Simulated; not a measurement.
# Electron bands of GaN

GaN (space group P6₃mc, No. 186), a = 3.180 Å and c = 5.166 Å. The bands below were calculated with the PBE functional (a plane-wave cutoff of 420 eV and 12 × 12 × 4 k-points). Dots are the computed points. Zero is the top of the valence band.

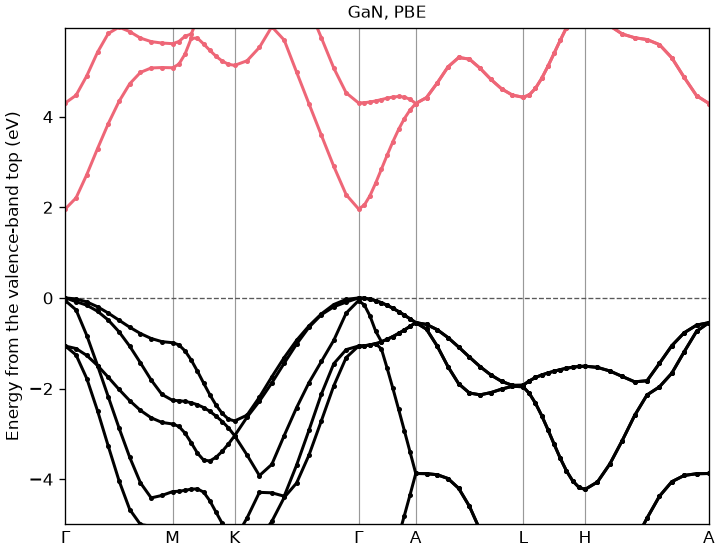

## Exercises

1. Where on the path is the highest filled state?
2. Where does the lowest empty state lie?
3. Is the gap on this path direct, and how large is it?

## Answers

1. At Γ.
2. At Γ.
3. Direct, 1.96 eV.

PBE as a rule gives too small a gap, so the measured one is probably larger.

Cost of the run (SCF and bands, PBE, GaN, 4 atoms, k-mesh 12×12×4, cutoff 420 eV): 6.8 s of wall time on 1 × NVIDIA H100 80GB HBM3 (shared by up to 6 runs) with 3 threads of AMD EPYC 7R13 (Zen 3), shared host.
